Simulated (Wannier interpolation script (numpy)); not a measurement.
# Orbital and spin Hall conductivity of Mo

Mo, cubic, space group Im3̄m (No. 229), a = 3.147 Å. The run is a PBE calculation with spin–orbit coupling in the unnamed code; Wannier functions (6 × 6 × 6 k-points) carry it to the 144 × 144 × 144 points of the sum, with Fermi occupations at 300 K. Both curves are the component with angular momentum along z, current along x and field along y. The orbital current counts angular momentum about the atoms, in d and f shells and in the p shells of p-block atoms. Counting the metals' outer p shells too can change it greatly.

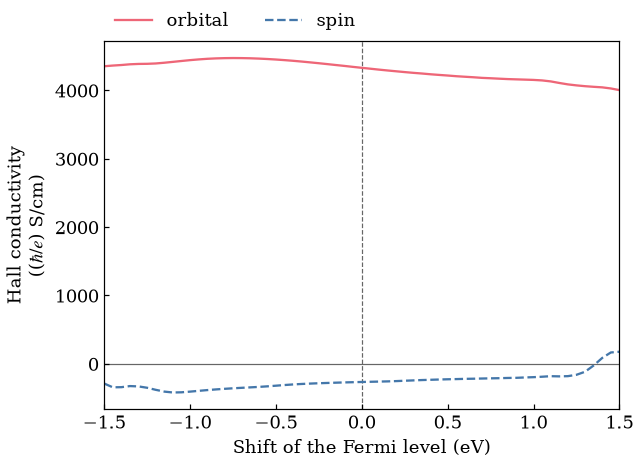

At the Fermi level the orbital Hall conductivity is 4330 (ħ/e) S/cm and the spin Hall conductivity −265 (ħ/e) S/cm. The orbital part is about 16 times as large and has the opposite sign. Over the range shown the spin curve changes sign at about +1.35 eV and the orbital one doesn't. The bands are held fixed while the Fermi level moves. What impurities add to the effect isn't part of this sum.

Cost of the run (Wannier interpolation script, sums over meshes up to 144×144×144, PBE, spin-orbit, Mo, 1 atom, k-mesh 6×6×6, cutoff 420 eV): 56 s of wall time on 2 threads of Arm Neoverse V2, shared host. The earlier runs whose files it reads are not counted.
